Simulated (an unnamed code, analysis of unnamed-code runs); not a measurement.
## V_H (0) in a 72-atom cell of MgH2 (P4_2/mnm)

Aim: the structure, spin and electronic states of V_H in MgH2 (P4_2/mnm) with charge 0. The model is a cell of 72 host atoms with 1 H taken out.

Main program and level: unnamed code; plane-wave PAW DFT, PBEsol; relaxation and single points of a defect supercell.

## 1. Set-up

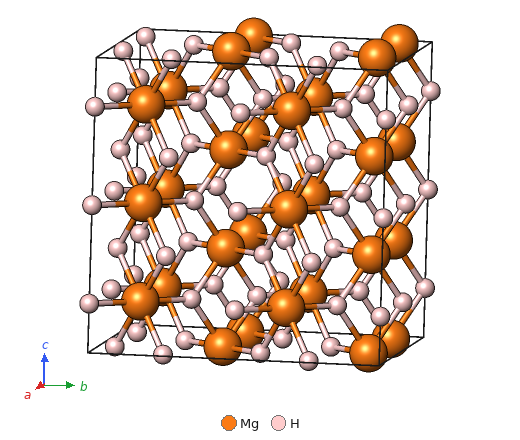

The cell as given, slightly off an axis (magnesium orange, hydrogen pink). Bonds to atoms that aren't drawn are left out. Some periodic images of atoms are drawn too.

The cell holds 71 atoms: 24 Mg and 47 H. Its edges and angles: a = 8.954 Å, b = 8.954 Å, c = 9.023 Å, α = 90.0°, β = 90.0°, γ = 90.0°. It derives from MgH2 (space group P4_2/mnm). Nearest the centre at fractional (0.402, 0.598, 0.500): Mg25 at 1.93 Å, Mg67 at 1.95 Å, Mg61 at 1.95 Å, H47 at 2.48 Å, H15 at 2.74 Å, H9 at 2.74 Å, H70 at 2.74 Å, H64 at 2.74 Å.

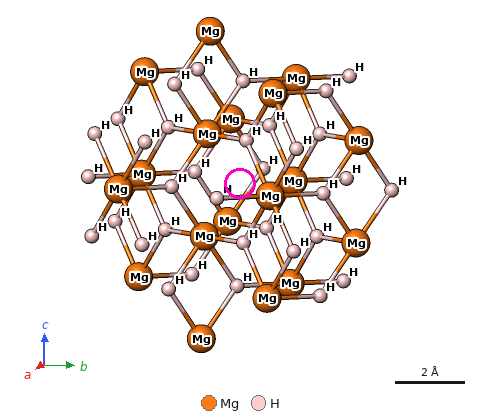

The atoms within 5 Å of the centre. A ring marks the centre wherever it is empty.

Structure file:

```xyz
71
Lattice="8.9544 0.0000 0.0000 0.0000 8.9544 0.0000 0.0000 0.0000 9.0232" Properties=species:S:1:pos:R:3 pbc="T T T"
Mg    2.2386    2.2386    1.5039
Mg    0.0000    0.0000    0.0000
H     3.1141    3.1141    0.0000
H     3.6017    0.8755    1.5039
H     1.3631    1.3631    0.0000
H     0.8755    3.6017    1.5039
Mg    2.2386    2.2386    4.5116
Mg    0.0000    0.0000    3.0077
H     3.1141    3.1141    3.0077
H     3.6017    0.8755    4.5116
H     1.3631    1.3631    3.0077
H     0.8755    3.6017    4.5116
Mg    2.2386    2.2386    7.5194
Mg    0.0000    0.0000    6.0155
H     3.1141    3.1141    6.0155
H     3.6017    0.8755    7.5194
H     1.3631    1.3631    6.0155
H     0.8755    3.6017    7.5194
Mg    2.2386    6.7158    1.5039
Mg    0.0000    4.4772    0.0000
H     3.1141    7.5913    0.0000
H     3.6017    5.3527    1.5039
H     1.3631    5.8403    0.0000
H     0.8755    8.0789    1.5039
Mg    2.2386    6.7158    4.5116
Mg    0.0000    4.4772    3.0077
H     3.1141    7.5913    3.0077
H     1.3631    5.8403    3.0077
H     0.8755    8.0789    4.5116
Mg    2.2386    6.7158    7.5194
Mg    0.0000    4.4772    6.0155
H     3.1141    7.5913    6.0155
H     3.6017    5.3527    7.5194
H     1.3631    5.8403    6.0155
H     0.8755    8.0789    7.5194
Mg    6.7158    2.2386    1.5039
Mg    4.4772    0.0000    0.0000
H     7.5913    3.1141    0.0000
H     8.0789    0.8755    1.5039
H     5.8403    1.3631    0.0000
H     5.3527    3.6017    1.5039
Mg    6.7158    2.2386    4.5116
Mg    4.4772    0.0000    3.0077
H     7.5913    3.1141    3.0077
H     8.0789    0.8755    4.5116
H     5.8403    1.3631    3.0077
H     5.3527    3.6017    4.5116
Mg    6.7158    2.2386    7.5194
Mg    4.4772    0.0000    6.0155
H     7.5913    3.1141    6.0155
H     8.0789    0.8755    7.5194
H     5.8403    1.3631    6.0155
H     5.3527    3.6017    7.5194
Mg    6.7158    6.7158    1.5039
Mg    4.4772    4.4772    0.0000
H     7.5913    7.5913    0.0000
H     8.0789    5.3527    1.5039
H     5.8403    5.8403    0.0000
H     5.3527    8.0789    1.5039
Mg    6.7158    6.7158    4.5116
Mg    4.4772    4.4772    3.0077
H     7.5913    7.5913    3.0077
H     8.0789    5.3527    4.5116
H     5.8403    5.8403    3.0077
H     5.3527    8.0789    4.5116
Mg    6.7158    6.7158    7.5194
Mg    4.4772    4.4772    6.0155
H     7.5913    7.5913    6.0155
H     8.0789    5.3527    7.5194
H     5.8403    5.8403    6.0155
H     5.3527    8.0789    7.5194
```

Known beforehand: the electronic dielectric constant, (4.16, 4.16, 4.21), and the static one, (11.89, 11.89, 8.50), from a response run on this crystal (DFPT, PBEsol) at that run's own cell.

The cell's shortest repeat is 9.0 Å.

Spin is on, and the cell's moment is fixed at 1 μB.

## 2. Relaxation, PBEsol

Each atom starts 0.05 Å or so off its site in a random direction: a symmetric start keeps its symmetry, and would miss off-centre moves and Jahn–Teller distortions. Forces are taken at the zone centre alone. The electron count is odd, so at least one spin is unpaired; this run locks the moment at 1 μB.

The input, q0_M1.relax_smeared/input.yaml:

```yaml
crystal:
  lattice:
    - [4.47718515, 0.0, 0.0]
    - [0.0, 4.47718515, 0.0]
    - [0.0, 0.0, 3.0077407]
  atoms:
    - { symbol: Mg, position: [0.5, 0.5, 0.5] }
    - { symbol: Mg, position: [0.0, 0.0, 0.0] }
    - { symbol: H, position: [0.69554375, 0.69554375, 0.0] }
    - { symbol: H, position: [0.80445625, 0.19554375, 0.5] }
    - { symbol: H, position: [0.30445625, 0.30445625, 0.0] }
    - { symbol: H, position: [0.19554375, 0.80445625, 0.5] }
  supercell: [2, 2, 3]
  defects: [{ vacancy: 27 }]
basis:
  ecutwfc: 520
  xc_grid: 2
hamiltonian:
  xc: pbesol
kpoints:
  mp_grid: { grid: [1, 1, 1] }
magnetization:
  spin_polarized: true
  initial_magnetization: 1
  spin_locking: { lock_magnetization: hard }
scf:
  occupations: { method: fermi_dirac, width: 0.01 }
  max_iter: 60
output:
  forces: true
  charged_corrections: { epsilon: [4.16, 4.16, 4.21], static_epsilon: [11.89, 11.89, 8.5] }
relax:
  f_tol: 0.01
  max_steps: 80
  random_displacement: { amplitude: 0.05, seed: 7 }
checkpoint:
  write: "../q0_M1.relax_smeared.run"
  compress: false
  write_wavefunctions: true
  write_every: 100000
```

Run with:

```bash
$ dft run input.yaml --threads 4 --pin off --max-ram 7536MiB --backend cpu --events-out ev --progress --plain --runs-dir out
```

Numbers of over 12 decimals in the logs are rounded to 6 here.

The log of the run:

```text
[... repeated set-up lines and file paths are left out, and long positions are rounded to six places ...]
Engine: dft, x86_64-unknown-linux-gnu
Pseudopotentials: kind: paw
Pseudopotential: Mg, paw, valence charge 10, recommended cutoff 420 eV (normal), Mg.paw
Pseudopotential: H, paw, valence charge 1, recommended cutoff 420 eV (normal), H.paw
Functional definition: PBEsol
  exchange = pbesol_x
  correlation = pbesol_c
Crystal: 71 atoms, lattice volume = 723.489 Å³
Basis set: ecut = 520 eV, 19501 PW (Γ), exchange–correlation on 144×144×144 points (8 copies of the dense FFT grid, shifted against one another)
Bands: 215, of which v1, the nominal top of the filled ones, is band 144 counted from 1 (143 counted from 0)
Symmetry: 1 space group operations
k-points: 1
Non-local potential: Mg, projectors of the file, l = 0: 3, l = 1: 2, l = 2: 1
Non-local potential: H, projectors of the file, l = 0: 2, l = 1: 1
PAW form: soft (Blöchl's): semilocal exchange-correlation on the pseudo side does not see the compensation charge
PAW frozen core: Mg, regenerated for the run's functional, and the local potential with it (the file was generated under x = pbe(κ = 0.804, μ = 0.219515), c = pbe(β = 0.066725))
PAW one-centre angular grid: Mg, 110 points (default); XC on 64 Gauss nodes
PAW one-centre angular grid: H, 110 points (default); XC on 64 Gauss nodes
Initial density: superposition of atomic densities (chi_scale 0.1, normalization cell, long waves kept (reshape's long-wave potential 0.02 eV rms))
Starting moments: Σ|m| = 1 μB on 71 of 71 sites
Initial wavefunctions: pseudopotential atomic-orbital guess
Functional: x = pbesol(κ = 0.804, μ = 0.123457), c = pbesol(β = 0.046)
SCF iter   1: F=—  HF=-46650.051822 eV  |F-HF|=—  |Δ(HF+E_count)|=         —  Δρ=4.00e-2 (↑3.98e-2 ↓4.00e-2)  dr2=4.15e1  dr2_m=5.04e-2  M=1.000 μB ∫|m|=1.023 μB  β_m=0.30  ethr=3.10e-3  ⟨swp⟩=6.0  Hψ=1948  notcnv=0  defer=30
preconditioner: auto → Resta (q_TF=auto, 2.339 Å⁻¹)  ε∞=2.7  [insulator: Δε(μ)=1.333 eV  Ē_g=10.447 eV  σ=0.010 eV  W_gap=1.00  n_scr=170 (ndim 8)  ℏωp=13.5 eV  f_vac=0.000  D(μ)=0.00/eV (n_scr^D=0)  ε∞_Penn≈2.7]
spin=Collinear: Resta preconditioning applied to the charge; magnetization (m = ρ↑ − ρ↓) channel mixes plain (no charge-response kernel on spin).
SCF iter   2: F=—  HF=-46641.930018 eV  |F-HF|=—  |Δ(HF+E_count)|=    8.12e0  Δρ=2.70e-2 (↑2.68e-2 ↓2.70e-2)  dr2=1.98e1  dr2_m=2.98e-2  M=1.000 μB ∫|m|=1.025 μB  β_m=0.63  ethr=3.10e-3  ⟨swp⟩=2.0  Hψ=527  notcnv=0  defer=129
SCF iter   3: F=—  HF=-46634.759122 eV  |F-HF|=—  |Δ(HF+E_count)|=    7.17e0  Δρ=2.62e-3 (↑2.62e-3 ↓2.57e-3)  dr2=1.06e-1  dr2_m=5.68e-4  M=1.000 μB ∫|m|=1.046 μB  β_m=0.69  ethr=3.10e-3  ⟨swp⟩=6.5  Hψ=426  notcnv=0  defer=129
SCF iter   4: F=—  HF=-46634.806370 eV  |F-HF|=—  |Δ(HF+E_count)|=   4.72e-2  Δρ=9.80e-4 (↑9.80e-4 ↓9.52e-4)  dr2=1.14e-2  dr2_m=5.25e-5  M=1.000 μB ∫|m|=1.051 μB  β_m=0.81  ethr=3.68e-5  ⟨swp⟩=4.5  Hψ=614  notcnv=0  defer=131
SCF iter   5: F=—  HF=-46634.815434 eV  |F-HF|=—  |Δ(HF+E_count)|=   9.06e-3  Δρ=8.45e-5 (↑8.02e-5 ↓8.45e-5)  dr2=1.43e-4  dr2_m=5.15e-7  M=1.000 μB ∫|m|=1.053 μB  β_m=0.91  ethr=3.97e-6  ⟨swp⟩=3.5  Hψ=417  notcnv=0  defer=131
SCF iter   6: F=—  HF=-46634.815893 eV  |F-HF|=—  |Δ(HF+E_count)|=   4.59e-4  Δρ=1.51e-5 (↑1.47e-5 ↓1.51e-5)  dr2=7.87e-6  dr2_m=8.35e-8  M=1.000 μB ∫|m|=1.053 μB  β_m=0.95  ethr=4.99e-8  ⟨swp⟩=2.0  Hψ=458  notcnv=0  defer=131
SCF iter   7: F=-46634.815900 eV  HF=-46634.815900 eV  |F-HF|=7.28e-8  |Δ(HF+E_count)|=   6.58e-6  Δρ=2.97e-6 (↑2.91e-6 ↓2.97e-6)  dr2=3.91e-7  dr2_m=1.43e-9  M=1.000 μB ∫|m|=1.053 μB  ethr=8.71e-10  ⟨swp⟩=4.0  Hψ=1084  notcnv=0
SCF 1 converged in 7 iterations: F = -46634.815900 eV  dr2 = 3.91e-7
  greatest PAW one-centre occupation: 1.000 electrons in one spin orbital (limit 2), on the Mg atom at site 66 (counted from 0), in its partial waves of l = 0
relax step   1: F+E_penalty+E_count = -46634.81589972 eV  Δ(F+E_penalty+E_count) = +0.000e0 eV  max|allowed force component| = 5.983e-1 eV/Å  Δτ_max = 0.0000 Å  (7 SCF iters, dr2 threshold 2.50e-6 eV, accepted)
[... the SCF cycles and remarks between the steps are left out from here to the last step ...]
relax step   2: F+E_penalty+E_count = -46635.04520244 eV  Δ(F+E_penalty+E_count) = -2.293e-1 eV  max|allowed force component| = 3.918e-1 eV/Å  Δτ_max = 0.1315 Å  (5 SCF iters, dr2 threshold 2.24e-5 eV, accepted)
relax step   3: F+E_penalty+E_count = -46635.26132495 eV  Δ(F+E_penalty+E_count) = -2.161e-1 eV  max|allowed force component| = 1.606e-2 eV/Å  Δτ_max = 0.0796 Å  (5 SCF iters, dr2 threshold 9.60e-6 eV, accepted)
relax step   4: F+E_penalty+E_count = -46635.26132525 eV  Δ(F+E_penalty+E_count) = -3.010e-7 eV  max|allowed force component| = 1.622e-2 eV/Å  Δτ_max = 0.0000 Å  (3 SCF iters, accepted)
SCF iter   1: F=—  HF=-46635.262125 eV  |F-HF|=—  |Δ(HF+E_count)|=         —  Δρ=2.47e-4 (↑2.47e-4 ↓2.44e-4)  dr2=1.33e-3  dr2_m=1.68e-6  M=1.000 μB ∫|m|=1.053 μB  β_m=0.30  ethr=5.23e-6  ⟨swp⟩=5.5  Hψ=1022  notcnv=0  defer=127
SCF iter   2: F=—  HF=-46635.261937 eV  |F-HF|=—  |Δ(HF+E_count)|=   1.88e-4  Δρ=1.76e-4 (↑1.76e-4 ↓1.74e-4)  dr2=6.86e-4  dr2_m=9.10e-7  M=1.000 μB ∫|m|=1.053 μB  β_m=0.65  ethr=4.65e-7  ⟨swp⟩=1.0  Hψ=496  notcnv=0  defer=127
SCF iter   3: F=—  HF=-46635.261761 eV  |F-HF|=—  |Δ(HF+E_count)|=   1.76e-4  Δρ=1.00e-5 (↑1.00e-5 ↓9.50e-6)  dr2=2.98e-6  dr2_m=1.79e-8  M=1.000 μB ∫|m|=1.053 μB  β_m=0.82  ethr=2.39e-7  ⟨swp⟩=2.0  Hψ=398  notcnv=0  defer=127
SCF iter   4: F=—  HF=-46635.262109 eV  |F-HF|=—  |Δ(HF+E_count)|=   3.48e-4  Δρ=2.78e-6 (↑2.68e-6 ↓2.78e-6)  dr2=2.08e-7  dr2_m=6.63e-10  M=1.000 μB ∫|m|=1.053 μB  β_m=0.91  ethr=1.04e-9  ⟨swp⟩=2.0  Hψ=537  notcnv=0  defer=127
SCF iter   5: F=-46635.262109 eV  HF=-46635.262109 eV  |F-HF|=1.55e-9  |Δ(HF+E_count)|=   5.12e-8  Δρ=3.89e-7 (↑3.58e-7 ↓3.89e-7)  dr2=3.72e-9  dr2_m=6.44e-11  M=1.000 μB ∫|m|=1.053 μB  ethr=3.48e-11  ⟨swp⟩=3.0  Hψ=1012  notcnv=0
SCF 5 converged in 5 iterations: F = -46635.262109 eV  dr2 = 3.72e-9
relax step   5: F+E_penalty+E_count = -46635.26210908 eV  Δ(F+E_penalty+E_count) = -7.838e-4 eV  max|allowed force component| = 2.221e-3 eV/Å  Δτ_max = 0.0079 Å  (5 SCF iters, accepted)
NSCF: frozen V_eff on 1 k-points
the band table was solved once a step of the walk had ended and its energy, with any forces and stress, was formed, with the checks that follow a solve (1965 applications of the Hamiltonian). They found nothing against the state; [...]
SCF converged after 5 iterations
Magnetization: 1.0000 μB (144.0000 up, 143.0000 down)
Absolute magnetization: 1.0528 μB (∫|ρ↑−ρ↓|, with the PAW one-centre terms)
Spin contamination: 0.0021 ħ² per cell (⟨S²⟩ above its minimum at these occupations)
Per-site moments (μB) at R_I (Å): [(0.000906897, 0.795325), (0.000463021, 0.794420), (0.00192766, 0.797438), [... 68 left out ...]
Free energy (F): -46635.262109 eV
Harris-Foulkes:  -46635.262109 eV  (|F-HF|=1.55e-9)
Internal energy: -46635.262109 eV  (E = F + TS)
E sigma→0 (E₀):  -46635.262109 eV
Fermi energy:    4.794519 (↑ 5.319518, ↓ 3.461787) eV
--- Per-component energies (eV) ---
  E_band       = -8951.396061
  E_kinetic    = 2474.243941
  E_local      = -41249.030955  (includes V_loc(G=0)·N_el)
  E_nonlocal   = 2364.943263
  E_hartree    = 14783.002608
  E_xc         = -1112.988220
  E_vxc        = -1446.497372  (∫ρ·V_xc dr)
  E_paw        = -6766.653693  (= ΣΔE_a)
  E_vpaw       = -661.044463  (= ΣTr[D̂ρ^β])
  E_aug_tail   = -0.015287  (compensation charges beyond the density's cutoff)
  E_ewald      = -17130.176459
  E_core_change = 1.412694  (= ΣΔE_core)
  E_smearing   = -0.000000  (= −TS)
  E_closure    = -0.000000  (closes the sum)
  Σ components = -46635.262109   (vs F -46635.262109, Δ=0.00e0)
--- Forces (eV/Å), atoms counted from 1 ---
  atom   1  Mg     0.00045526     0.00054600     0.00060513
  atom   2  Mg     0.00024747    -0.00020235     0.00022977
  [... 6 atoms left out ...]
  atom   9  H     -0.00066870    -0.00178835    -0.00071077
  [... 5 atoms left out ...]
  atom  15  H     -0.00025745    -0.00112501     0.00082472
  [... 9 atoms left out ...]
  atom  25  Mg     0.00202597    -0.00222094    -0.00040526
  [... 2 atoms left out ...]
  atom  28  H     -0.00074592    -0.00021600    -0.00043708
  [... 5 atoms left out ...]
  atom  34  H     -0.00051570     0.00058363     0.00024940
  [... 12 atoms left out ...]
  atom  47  H      0.00125214    -0.00143482     0.00016525
  [... 13 atoms left out ...]
  atom  61  Mg    -0.00100634     0.00106018     0.00187920
  [... 2 atoms left out ...]
  atom  64  H      0.00129824     0.00036142    -0.00038511
  [... 2 atoms left out ...]
  atom  67  Mg    -0.00068769     0.00035957    -0.00168096
  [... 2 atoms left out ...]
  atom  70  H      0.00069235     0.00040890     0.00094321
  [... 1 atom left out ...]
  max |Σ_I F_I| component: 8.62e-6 eV/Å
--- Band table (eV) ---
  k-point 0 ↑: bands = ["-71.3920", "-71.3579", "-71.3569", "-71.2994", [... 207 left out ...] "13.6664", "13.6682", "13.7258", "13.7362"]
  k-point 0 ↓: bands = ["-71.3736", "-71.3396", "-71.3386", "-71.2965", [... 207 left out ...] "13.6865", "13.7274", "13.7597", "13.7910"]
--- Relaxed structure (5 steps of the walk, 5 accepted, 0 SCFs on fresh bases) ---
  F+E_penalty+E_count = -46635.26210908 eV   max|allowed force component| = 2.221e-3 eV/Å
  atoms:
    - { symbol: Mg, position: [0.249732, 0.249055, 0.166484] }
    - { symbol: Mg, position: [0.000710, -0.000881, -5.556047794747229e-5] }
    [... 6 atoms left out ...]
    - { symbol: H, position: [0.347000, 0.348160, 0.332833] }
    [... 5 atoms left out ...]
    - { symbol: H, position: [0.347005, 0.348130, 0.667054] }
    [... 9 atoms left out ...]
    - { symbol: Mg, position: [0.251014, 0.748827, 0.499966] }
    [... 2 atoms left out ...]
    - { symbol: H, position: [0.153459, 0.650971, 0.333674] }
    [... 5 atoms left out ...]
    - { symbol: H, position: [0.153441, 0.650958, 0.666250] }
    [... 12 atoms left out ...]
    - { symbol: H, position: [0.596241, 0.403646, 0.499944] }
    [... 13 atoms left out ...]
    - { symbol: Mg, position: [0.500599, 0.499256, 0.331490] }
    [... 2 atoms left out ...]
    - { symbol: H, position: [0.651680, 0.652867, 0.332821] }
    [... 2 atoms left out ...]
    - { symbol: Mg, position: [0.500555, 0.499301, 0.668361] }
    [... 2 atoms left out ...]
    - { symbol: H, position: [0.651724, 0.652841, 0.667029] }
    [... 1 atom left out ...]
```

Wall time 22 s (4 threads of AMD EPYC 9R14 (Zen 4), shared host); peak memory 1.5 GiB; 80 s of CPU time.

The steps of the relaxation:

```tsv
step	energy less that of the first step (eV)	largest force component (eV/Å)
1	0.0000	0.5983
2	-0.2293	0.3918
3	-0.4454	0.0161
4	-0.4454	0.0162
5	-0.4462	0.0022
```

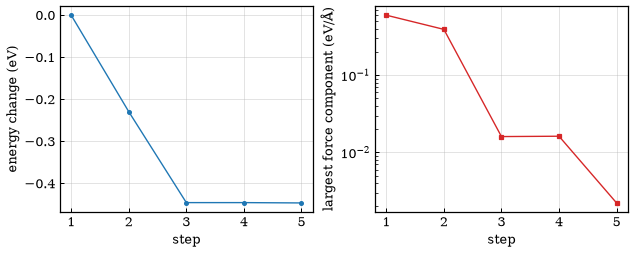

Energy and largest force along the relaxation.

The atoms that moved most (Å, from the sites as typed, ahead of the random displacement, the mean shift of all atoms taken out):

```tsv
atom	dx	dy	dz	length
H47	-0.016	0.016	0.000	0.023
H65	0.008	0.018	0.000	0.020
H12	-0.018	-0.007	0.000	0.020
Mg61	0.003	-0.003	-0.016	0.017
Mg67	0.003	-0.002	0.016	0.016
H3	0.004	-0.012	0.000	0.013
H64	-0.007	0.010	-0.004	0.013
H9	-0.009	0.007	-0.004	0.012
```

The largest force component ends at 0.0022 eV/Å, within the tolerance of 0.01 eV/Å. The energy fell by 0.45 eV, counted from the randomly displaced start.

Neighbours of the ideal centre at the end:

```tsv
atom	distance (Å)
Mg25	1.914
Mg67	1.965
Mg61	1.966
H47	2.458
H32	2.726
H27	2.727
H34	2.728
H28	2.728
H70	2.740
H64	2.740
H15	2.741
H9	2.741
```

[end of part 1 of 2]

[Logs are printed without paths, hosts, clocks, repeated set-up lines and the standing remarks that a program may print on its own settings, such as how far it seeks lower states.]

[Hosts, paths, dates, database ids (printed as entryN), source tags and the programs' standing remarks are cut or masked in the printed files.]

[A defect's name tells the site on which it was built; relaxed atoms can leave that site.]

[For some hosts the program warned that the k-mesh of the response run may be too coarse for force constants and the static dielectric constant; such warnings are not shown here.]
